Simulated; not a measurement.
# MoSe₂: how far functionals differ on the gap

MoSe₂ (space group P6₃/mmc, No. 194), a = 3.288 Å and c = 12.900 Å. Every run used the same cell, in the unnamed code. The cell is the measured one.

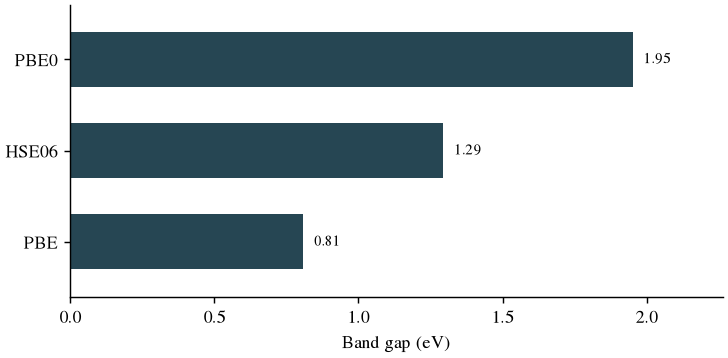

PBE gives the smallest gap, 0.81 eV, and PBE0 the largest, 1.95 eV. Spin–orbit coupling is left out of all these runs; it would lower the gaps somewhat.

Unless a measurement is named, the values are calculated.

Measured cost of this study's runs, whether or not they are used above (unnamed code, PBE, MoSe2, 6 atoms, cutoff 420 eV), all on 1 × NVIDIA GB200 with 16 threads of Arm Neoverse V2, shared host:

| run | k-mesh | dense mesh | runs | wall time |
| --- | --- | --- | --- | --- |
| SCF | 6×6×2 | – | 1 | 1.4 s |
| relaxation of atoms | 9×9×2 | – | 1 | 3.3 s |
| SCF, dense-mesh levels and bands, from a saved state | 9×9×2 | 18×18×4 | 1 | 1.9 s |
| SCF and states at listed k-points, from a saved state | 9×9×2 | – | 3 | 1.8 to 2.6 s each |
